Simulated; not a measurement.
**CaRhO3: properties at the relaxed cell**

This session takes CaRhO3 and sets out to see whether it has a gap, which orbitals make up the states near it and how charge is shared and repeat the electronic structure at other levels of theory.

Method: DFT PBE, scalar-relativistic, plane waves, PAW.

1 further run of the same task is left out (set aside as unsound or not needed).

### 1 Starting point

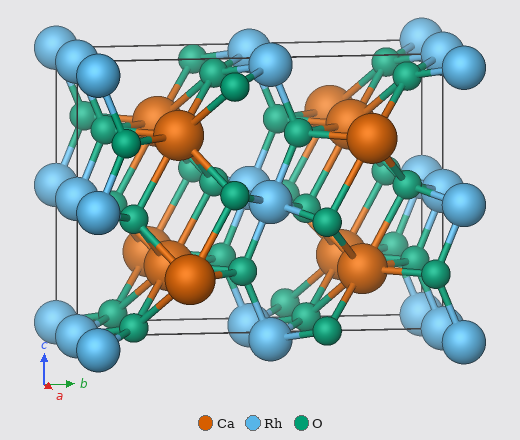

Start, viewed slightly off an axis; calcium orange, rhodium blue, oxygen teal. 2×1×1 cells are drawn. Atoms on the faces are drawn again on the opposite ones. The cell drawn here is the conventional one.

Coordinates:

```
Ca Rh O
1.0
     1.57080   -4.93808    0.00000
     1.57080    4.93808    0.00000
     0.00000    0.00000    7.34820
Ca Rh O
2 2 6
Direct
  0.74870 0.25130 0.25000
  0.25130 0.74870 0.75000
  0.00000 0.00000 0.50000
  0.00000 0.00000 0.00000
  0.07662 0.92338 0.25000
  0.92338 0.07662 0.75000
  0.37390 0.62610 0.44800
  0.62610 0.37390 0.55200
  0.37390 0.62610 0.05200
  0.62610 0.37390 0.94800
```

It goes back to an entry of the Materials Project, which need not be the stable form.

It is the result of an earlier relaxation at this level (volume 11.40 Å³/atom; gap on the mesh: none (metal), site moments up to 0.5 μB).

### 2 Bands, states and charges

Contents of input.yaml:

```yaml
crystal:
  lattice:
    - [1.570797706, -4.9380784183, 0.0]
    - [1.570797706, 4.9380784183, 0.0]
    - [0.0, 0.0, 7.3481975692]
  atoms:
    - { symbol: Ca, position: [0.7486962726, 0.2513037274, 0.25] }
    - { symbol: Ca, position: [0.2513037274, 0.7486962726, 0.75] }
    - { symbol: Rh, position: [0.0, 0.0, 0.5], spin: 0.52 }
    - { symbol: Rh, position: [0.0, 0.0, 0.0], spin: 0.52 }
    - { symbol: O, position: [0.076622521, 0.923377479, 0.25], spin: 0.17 }
    - { symbol: O, position: [0.923377479, 0.076622521, 0.75], spin: 0.17 }
    - { symbol: O, position: [0.3738985891, 0.6261014109, 0.4480018683], spin: 0.12 }
    - { symbol: O, position: [0.6261014109, 0.3738985891, 0.5519981317], spin: 0.12 }
    - { symbol: O, position: [0.3738985891, 0.6261014109, 0.0519981317], spin: 0.12 }
    - { symbol: O, position: [0.6261014109, 0.3738985891, 0.9480018683], spin: 0.12 }
basis:
  ecutwfc: 420
kpoints:
  mp_grid: { grid: [12, 12, 6] }
  band_path:
    path:
      - [[0.0, 0.0, 0.0], [-0.5, 0.5, 0.0], [-0.27529674, 0.72470326, 0.0]]
      - [[0.27529674, 0.27529674, 0.0], [0.0, 0.0, 0.0], [0.0, 0.0, 0.5], [0.27529674, 0.27529674, 0.5]]
      - [[-0.27529674, 0.72470326, 0.5], [-0.5, 0.5, 0.5], [-0.5, 0.5, 0.0]]
      - [[0.0, 0.0, 0.0], [0.0, 0.5, 0.0], [0.0, 0.5, 0.5], [0.0, 0.0, 0.5], [-0.5, 0.5, 0.5]]
    npoints: 14
hamiltonian:
  xc: pbe
scf:
  occupations: { method: gaussian, width: 0.1 }
  n_extra_bands: 25
output:
  forces: true
  stress: true
  eigenvalues: true
  populations: true
  dos: { projected: true, de: 0.02, nscf_kmesh: { grid: [18, 18, 9] } }
  bader: true
  write_density: true
  write_potential: true
  elf: true
  volumetric_format: npy
magnetization:
  spin_polarized: true
checkpoint:
  read: start.run
  write: ck
  compress: false
  write_wavefunctions: false
  write_every: 100000
```

Run with:

```sh
> dft run input.yaml --threads 2 --pin off --max-ram 5120MiB --backend cpu --events-out ev --progress --plain --runs-dir out
```

Output:

```text
Warning: checkpoint.read: spin seed differs: saved 064cab3612a2…, current 23127c4020c3…; the loaded state replaces the seed-built initial guess (but the starting_ns of a DFT+U solve that opens without the state's occupation matrices), so the run may converge into the producing seed's basin, or, where the symmetry group that follows from this deck's starting moments and starting_ns does not hold the saved magnetisation, lose that magnetisation at its first build. Where atoms have moved since the state was saved, this difference can also decide whether moments are moved with them. A self-consistent run of this deck without the state starts from its starting moments and, under a DFT+U term, its starting_ns
Warning: RAYON_NUM_THREADS=2 ignored (pool sized by the plan → 2); use --threads N
scf.n_extra_bands = 25 over 45 filled bands (N_el = 90.0): the run solves 70 bands
Engine: dft, aarch64-unknown-linux-gnu
Pseudopotentials: kind: paw
Pseudopotential: Ca, paw, valence charge 10, recommended cutoff 420 eV (normal), Ca.paw
Pseudopotential: Rh, paw, valence charge 17, recommended cutoff 420 eV (normal), Rh.paw
Pseudopotential: O, paw, valence charge 6, recommended cutoff 420 eV (normal), O.paw
Functional definition: PBE
  parameter kappa = 0.804
  parameter beta = 0.06672455060314922
  exchange = pbe_x(kappa = kappa, mu = beta*pi^2/3)
  correlation = pbe_c(beta = beta)
Crystal: 10 atoms, lattice volume = 113.996 Å³
Basis set: ecut = 420 eV, 2237 PW (Γ), exchange–correlation on 72×72×100 points (8 copies of the dense FFT grid, shifted against one another)
Bands: 70, of which v1, the nominal top of the filled ones, is band 45 counted from 1 (44 counted from 0)
Symmetry: 8 space group operations
Space group: Cmcm (ITA 63), of the structure as read, at distance tolerance 4.8e-5 Å
Magnetic group: BNS 63.457 (UNI 555), of the structure as read, at distance tolerance 4.8e-5 Å
k-points: 172 of 864
Non-local potential: Ca, projectors of the file, l = 0: 3, l = 1: 2, l = 2: 2
Non-local potential: Rh, projectors of the file, l = 0: 3, l = 1: 2, l = 2: 2, l = 3: 1
Non-local potential: O, projectors of the file, l = 0: 2, l = 1: 2, l = 2: 1
PAW form: soft (Blöchl's): semilocal exchange-correlation on the pseudo side does not see the compensation charge
PAW one-centre angular grid: Ca, 110 points (default); XC on 64 Gauss nodes
PAW one-centre angular grid: Rh, 590 points (default); XC on 64 Gauss nodes
PAW one-centre angular grid: O, 110 points (default); XC on 64 Gauss nodes
Initial density: read from a saved state, or passed on in memory by an earlier SCF of this step, an earlier step, the calling program or the single point that the run made first
Stability of the state it starts from, as read at its close in the collinear treatment: not read negative (Ritz values of 1 − χ₀K, real part plus size of imaginary part, from 0.75 to 1.0, by its mixing steps under the symmetry group of the SCF that read it); its run was given moments
Starting moments: Σ|m| = 1.86 μB on 8 of 10 sites; this step starts from the density that it was given
Initial wavefunctions: pseudopotential atomic-orbital guess
Functional: x = pbe(κ = 0.804, μ = 0.2195149727645171), c = pbe(β = 0.06672455060314922)
iter 1 solved again at ethr=4.23e-6 eV; its pass at ethr=3.10e-3 eV (dr2=3.80e-3 eV) is discarded
SCF iter   1: F=—  HF=-19846.219704 eV  |F-HF|=—  |Δ(HF+E_count)|=         —  Δρ=2.94e-6 (↑2.94e-6 ↓2.23e-6)  dr2=1.03e-8  dr2_m=3.30e-10  M=1.984 μB ∫|m|=2.051 μB  β_m=0.30  ethr=4.23e-6  ⟨swp⟩=4.6  Hψ=167297  notcnv=0  defer=3
eigensolver tolerance schedule: the retry pair's looser diagonalisation over-reported the residual by 368215.94 of it (diagonalisation noise at an unbounded share of the residual, at the tolerance the schedule requests for it); recorded, not acted on — ethr = c·dr2/N_el stays at c = 1.0e-1
preconditioner: auto → Kerker (q_TF=auto, 2.623 Å⁻¹)  [metal: Δε(μ)=0.005 eV  Ē_g=16.744 eV  σ=0.100 eV  W_gap=0.03  n_scr=30 (ndim 8)  ℏωp=29.1 eV  f_vac=0.002  D(μ)=3.20/eV (n_scr^D=18)]
spin=Collinear: Kerker preconditioning applied to the charge; magnetization (m = ρ↑ − ρ↓) channel mixes plain (no charge-response kernel on spin).
SCF iter   2: F=—  HF=-19846.219707 eV  |F-HF|=—  |Δ(HF+E_count)|=   3.06e-6  Δρ=8.25e-7 (↑8.25e-7 ↓6.38e-7)  dr2=6.17e-10  dr2_m=2.10e-11  M=1.984 μB ∫|m|=2.051 μB  β_m=0.27  ethr=1.15e-11  ⟨swp⟩=13.6  Hψ=168717  notcnv=0
SCF iter   3: F=-19846.219707 eV  HF=-19846.219707 eV  |F-HF|=1.46e-10  |Δ(HF+E_count)|=  5.09e-11  Δρ=6.38e-7 (↑6.38e-7 ↓4.89e-7)  dr2=3.77e-10  dr2_m=1.32e-11  M=1.984 μB ∫|m|=2.051 μB  ethr=1.00e-12  ⟨swp⟩=4.0  Hψ=86423  notcnv=0
SCF 1 converged in 3 iterations: F = -19846.219707 eV  dr2 = 3.77e-10
NSCF: frozen V_eff on 158 k-points
NSCF: frozen V_eff on 455 k-points
SCF converged after 3 iterations
Magnetization: 1.9840 μB (45.9920 up, 44.0080 down)
Absolute magnetization: 2.0337 μB (∫|ρ↑−ρ↓|, with the PAW one-centre terms)
Spin contamination: 0.0026 ħ² per cell (⟨S²⟩ above its minimum at these occupations)
Per-site moments (μB) at R_I (Å): [(0.004593554082390557, 0.9546018975974108), (0.0045935540823905255, 0.9546018975974108), (0.47241792806472227, 0.8195576633311143), (0.4724179280647218, 0.8195576633311143), (0.1514004807762112, 0.8195576633311143), (0.15140048077621132, 0.8195576633311143), (0.10668448883422069, 0.8417845171742416), (0.10668448883422067, 0.8417845171742419), (0.10668448883422062, 0.8417845171742416), (0.1066844888342206, 0.8417845171742419)]
Free energy (F): -19846.219707 eV
Harris-Foulkes:  -19846.219707 eV  (|F-HF|=1.46e-10)
Internal energy: -19846.203728 eV  (E = F + TS)
E sigma→0 (E₀):  -19846.211718 eV
Entropy (-TS):   -0.015979 eV (-1.598 meV/atom)
Fermi energy:    11.262018 eV
--- Per-component energies (eV) ---
  E_band       = -631.900456
  E_kinetic    = 2746.614308
  E_local      = -7512.472033  (includes V_loc(G=0)·N_el)
  E_nonlocal   = 1121.446916
  E_hartree    = 2677.568201
  E_xc         = -1160.179496
  E_vxc        = -1463.435366  (∫ρ·V_xc dr)
  E_paw        = -9834.936250  (= ΣΔE_a)
  E_vpaw       = -879.206448  (= ΣTr[D̂ρ^β])
  E_aug_tail   = 0.017010  (compensation charges beyond the density's cutoff)
  E_ewald      = -7884.262384
  E_smearing   = -0.015979  (= −TS)
  E_closure    = -0.000000  (closes the sum)
  Σ components = -19846.219707   (vs F -19846.219707, Δ=0.00e0)
--- Forces (eV/Å), atoms counted from 1 ---
  atom   1  Ca     0.00000000    -0.00035286     0.00000000
  atom   2  Ca     0.00000000     0.00035286     0.00000000
  atom   3  Rh     0.00000000     0.00000000     0.00000000
  atom   4  Rh     0.00000000     0.00000000     0.00000000
  atom   5  O      0.00000000    -0.00014151     0.00000000
  atom   6  O      0.00000000     0.00014151     0.00000000
  atom   7  O     -0.00000000     0.00034362    -0.00001829
  atom   8  O     -0.00000000    -0.00034362     0.00001829
  atom   9  O     -0.00000000     0.00034362     0.00001829
  atom  10  O     -0.00000000    -0.00034362    -0.00001829
  max |Σ_I F_I| component: 2.78e-17 eV/Å
--- Stress (GPa, compression-positive) ---
        0.021626       0.000000       0.000000
        0.000000       0.008620       0.000000
        0.000000       0.000000       0.002527
  P = ⅓ Tr σ = 0.0109 GPa (0.109 kbar)
--- Band table (eV; the first three rows and the last of 344) ---
  k-point 0 ↑: bands = ["-68.3397", "-68.3392", "-36.3827", "-36.3641", "-36.2397", "-36.2389", "-35.9533", "-35.9507", "-27.6550", "-27.6431", "-9.2386", "-9.1431", "-9.0390", "-8.6800", "-8.4576", "-8.4410", "-7.5146", "-6.4210", "-6.3367", "-6.3144", "-5.9450", "-5.7265", "4.2719", "4.7650", "5.1998", "5.2061", "5.2870", "5.6345", "7.0398", "7.0680", "7.4540", "7.6005", "7.7361", "7.9988", "8.0604", "8.6768", "8.8661", "9.4836", "9.5626", "9.6814", "9.7093", "9.7524", "10.0130", "10.7867", "10.9225", "11.1461", "13.1718", "13.6822", "13.8871", "14.4199", "16.1776", "16.5653", "16.7974", "17.3927", "17.5872", "17.9749", "18.4170", "18.7175", "19.0619", "19.2702", "19.3929", "20.1661", "20.8005", "21.7122", "23.8790", "24.6121", "24.7195", "25.4186", "25.4571", "26.0889"]
  k-point 1 ↑: bands = ["-68.3396", "-68.3392", "-36.3815", "-36.3654", "-36.2397", "-36.2389", "-35.9531", "-35.9509", "-27.6542", "-27.6439", "-9.2108", "-9.1355", "-9.0457", "-8.7342", "-8.4565", "-8.4422", "-7.4436", "-6.5578", "-6.3184", "-6.2450", "-5.9310", "-5.7425", "4.3939", "4.7945", "5.2003", "5.2058", "5.2560", "5.6886", "6.6993", "7.0467", "7.0874", "7.7083", "7.9129", "8.1109", "8.3085", "8.6726", "8.7729", "9.3486", "9.6322", "9.6960", "9.6961", "9.8178", "10.0149", "10.8986", "10.9321", "11.0669", "13.2020", "13.6957", "13.8732", "14.3089", "16.2135", "16.6190", "16.8682", "17.3990", "17.5616", "18.0077", "18.3161", "18.7286", "19.0224", "19.2908", "19.4013", "19.7666", "21.0137", "22.1580", "23.7199", "24.5583", "24.6336", "25.3332", "25.4717", "25.9317"]
  k-point 2 ↑: bands = ["-68.3396", "-68.3393", "-36.3781", "-36.3688", "-36.2395", "-36.2391", "-35.9526", "-35.9513", "-27.6520", "-27.6461", "-9.1344", "-9.1112", "-9.0645", "-8.8615", "-8.4535", "-8.4452", "-7.2641", "-6.7827", "-6.2727", "-6.2072", "-5.8929", "-5.7849", "4.7220", "4.8698", "5.1988", "5.2015", "5.2047", "5.8342", "6.0711", "6.5664", "7.2257", "7.6934", "7.9964", "8.4890", "8.5987", "8.6632", "8.6851", "8.9077", "9.5878", "9.6552", "9.9062", "10.0107", "10.0942", "10.8407", "10.9739", "11.0372", "13.3409", "13.7326", "13.8351", "14.0125", "16.3074", "16.5503", "17.2980", "17.4087", "17.4927", "18.1000", "18.1412", "18.7675", "18.9335", "18.9927", "19.3382", "19.4054", "21.6450", "22.9217", "23.1958", "24.2245", "24.6981", "25.0480", "25.5190", "25.7064"]
  k-point 171 ↓: bands = ["-67.8841", "-67.8841", "-35.7650", "-35.7650", "-35.7590", "-35.7590", "-35.6354", "-35.6354", "-27.6423", "-27.6423", "-9.1758", "-9.1758", "-8.9146", "-8.9146", "-8.4434", "-8.4434", "-6.5426", "-6.5426", "-6.2279", "-6.2279", "-5.7309", "-5.7309", "5.4505", "5.4505", "5.4561", "5.4561", "5.6482", "5.6482", "6.3980", "6.3980", "8.0470", "8.0470", "8.2737", "8.2737", "8.5307", "8.5307", "8.7642", "8.7642", "9.5775", "9.5775", "10.0475", "10.0475", "11.0950", "11.0950", "11.5006", "11.5006", "13.9859", "13.9859", "14.2829", "14.2829", "16.2362", "16.2362", "17.8345", "17.8345", "18.1866", "18.1866", "18.8633", "18.8633", "19.2475", "19.2475", "19.6864", "19.6864", "20.7855", "20.7855", "22.7766", "22.7766", "25.2145", "25.2145", "27.0047", "27.0047"]
--- Löwdin populations: 10 sites ---
  site symbol       q [e]    m [muB]
     0     Ca      8.2972     0.0085
     1     Ca      8.2972     0.0085
     2     Rh     15.7921     0.5330
     3     Rh     15.7921     0.5330
     4      O      6.8319     0.1883
     5      O      6.8319     0.1883
     6      O      6.8522     0.1290
     7      O      6.8522     0.1290
     8      O      6.8522     0.1290
     9      O      6.8522     0.1290
  spilling = 0.008320 (of n_electrons = 90.000000)
--- Bader charges: 10 sites ---
  site symbol  charge [e]  shift [e]    m [muB]
     0     Ca      1.5553     0.0005     0.0086
     1     Ca      1.5553     0.0005     0.0086
     2     Rh      1.4618     0.0019     0.5732
     3     Rh      1.4619     0.0019     0.5732
     4      O     -0.9943     0.0004     0.1719
     5      O     -0.9943     0.0004     0.1719
     6      O     -1.0114     0.0010     0.1191
     7      O     -1.0114     0.0010     0.1191
     8      O     -1.0114     0.0010     0.1191
     9      O     -1.0114     0.0010     0.1191
  estimated error of the sums over rays = 4.0e-4 e
```

Wall time 5.6 min (2 threads of Arm Neoverse V1, shared host); peak memory 2.8 GiB.

start.run is the saved state of the run that this one goes on from.

Per atom:

| atom | moment in the atom's sphere (μB) | Löwdin electrons | Bader charge (e) | Bader volume (Å³) |
| --- | --- | --- | --- | --- |
| Ca1 | 0.00 | 8.30 | +1.56 | 11.0 |
| Ca2 | 0.00 | 8.30 | +1.56 | 11.0 |
| Rh3 | 0.47 | 15.79 | +1.46 | 11.5 |
| Rh4 | 0.47 | 15.79 | +1.46 | 11.5 |
| O5 | 0.15 | 6.83 | -0.99 | 11.2 |
| O6 | 0.15 | 6.83 | -0.99 | 11.2 |
| O7 | 0.11 | 6.85 | -1.01 | 11.7 |
| O8 | 0.11 | 6.85 | -1.01 | 11.7 |
| O9 | 0.11 | 6.85 | -1.01 | 11.7 |
| O10 | 0.11 | 6.85 | -1.01 | 11.7 |

The Löwdin counts miss 0.75 of the 90 electrons, which the atomic orbitals do not span, so they are no charges.

From bands.tsv, the levels nearest the Fermi level at the path's corners, in eV from the Fermi level:

| point | band 43 dn | band 45 up | band 46 up | band 44 dn | band 45 dn | band 46 dn | band 47 up | band 47 dn |
| --- | --- | --- | --- | --- | --- | --- | --- | --- |
| Γ | -1.01 | -0.34 | -0.12 | -0.03 | 0.12 | 0.58 | 1.91 | 2.16 |
| Y | -1.14 | -0.19 | -0.13 | 0.13 | 0.28 | 0.56 | 1.51 | 1.74 |
| C0 | -1.04 | -0.30 | -0.07 | -0.92 | 0.31 | 0.65 | 1.67 | 1.91 |
| Σ0 | -1.04 | -0.30 | -0.07 | -0.92 | 0.31 | 0.65 | 1.67 | 1.91 |
| Γ | -1.01 | -0.34 | -0.12 | -0.03 | 0.12 | 0.58 | 1.91 | 2.16 |
| Z | -0.10 | -0.22 | -0.22 | -0.10 | 0.24 | 0.24 | 2.38 | 2.57 |
| A0 | -0.61 | -0.35 | -0.35 | -0.61 | 0.31 | 0.31 | 1.70 | 1.93 |
| E0 | -0.61 | -0.35 | -0.35 | -0.61 | 0.31 | 0.31 | 1.70 | 1.93 |
| T | -0.17 | -0.22 | -0.22 | -0.17 | 0.24 | 0.24 | 2.52 | 2.72 |
| Y | -1.14 | -0.19 | -0.13 | 0.13 | 0.28 | 0.56 | 1.51 | 1.74 |
| Γ | -1.01 | -0.34 | -0.12 | -0.03 | 0.12 | 0.58 | 1.91 | 2.16 |
| S | -1.10 | -0.25 | -0.10 | -0.96 | 0.36 | 0.62 | 1.74 | 2.00 |
| R | -0.65 | -0.33 | -0.33 | -0.65 | 0.32 | 0.32 | 1.84 | 2.08 |
| Z | -0.10 | -0.22 | -0.22 | -0.10 | 0.24 | 0.24 | 2.38 | 2.57 |
| T | -0.17 | -0.22 | -0.22 | -0.17 | 0.24 | 0.24 | 2.52 | 2.72 |

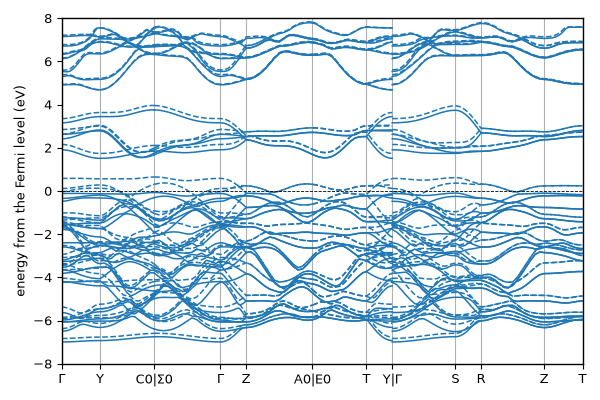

Bands along the path. Spin down is dashed. Deeper bands lie below the window drawn.

States per cell in windows of 1 eV, from dos.tsv and pdos.tsv (zero at the Fermi level):

| from | to | total | Rh 4d | O 2p |
| --- | --- | --- | --- | --- |
| -7 | -6 | 2.82 | 1.12 | 1.57 |
| -6 | -5 | 9.11 | 3.14 | 5.45 |
| -5 | -4 | 7.37 | 2.08 | 4.89 |
| -4 | -3 | 5.11 | 1.06 | 3.79 |
| -3 | -2 | 8.92 | 0.95 | 7.60 |
| -2 | -1 | 5.42 | 1.88 | 3.37 |
| -1 | 0 | 7.19 | 3.88 | 3.08 |
| 0 | 1 | 2.05 | 1.05 | 0.92 |
| 1 | 2 | 2.00 | 1.06 | 0.69 |
| 2 | 3 | 4.44 | 2.22 | 1.82 |
| 3 | 4 | 1.56 | 0.72 | 0.70 |
| 4 | 5 | 0.20 | 0.00 | 0.01 |
| 5 | 6 | 1.75 | 0.02 | 0.07 |

A further 44 or so states lie below the table's range.

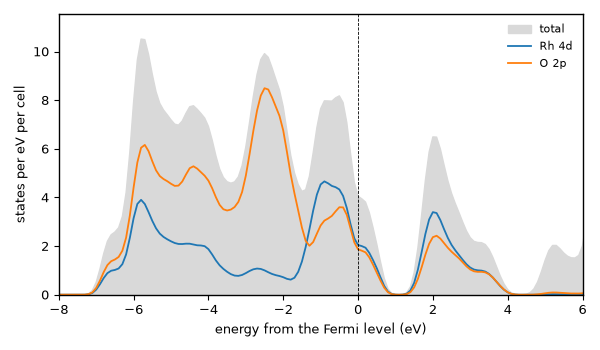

Total and projected density of states, smoothed over about 0.40 eV.

The maps below are laid out on this run's own conventional cell (a, b, c = 3.142, 9.876, 7.348 Å).

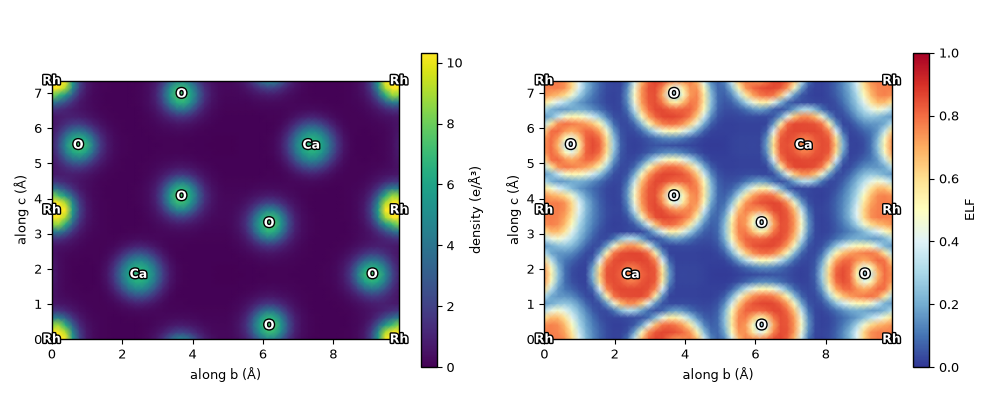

Density (left) and ELF (right) in a lattice plane of the grid's cell (edges 9.88 and 7.35 Å, at 0.000 of the third edge), which holds Ca and Rh and O. Only atoms in the plane are labelled; the density scale stops at 10.32 e/Å³. Both are smooth fields of the valence electrons: close to the nuclei they are not physical.

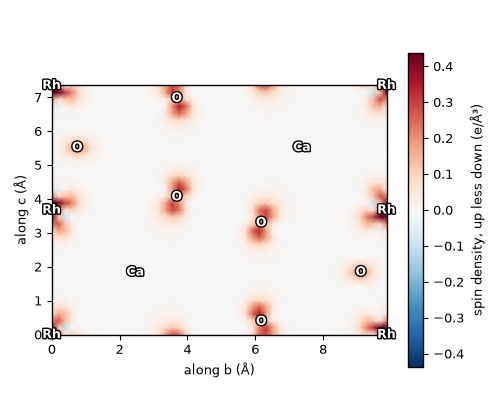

Spin density in a lattice plane of the grid's cell (edges 9.88 and 7.35 Å, at 0.000 of the third edge), which holds Ca and Rh and O.

Maxima of ELF outside the ion cores: 0.87 in the shell around O, 0.7 Å from O; 0.86 beside O, off the lines to its neighbours, 0.7 Å from O.

(Continued in part 2 of 3.)
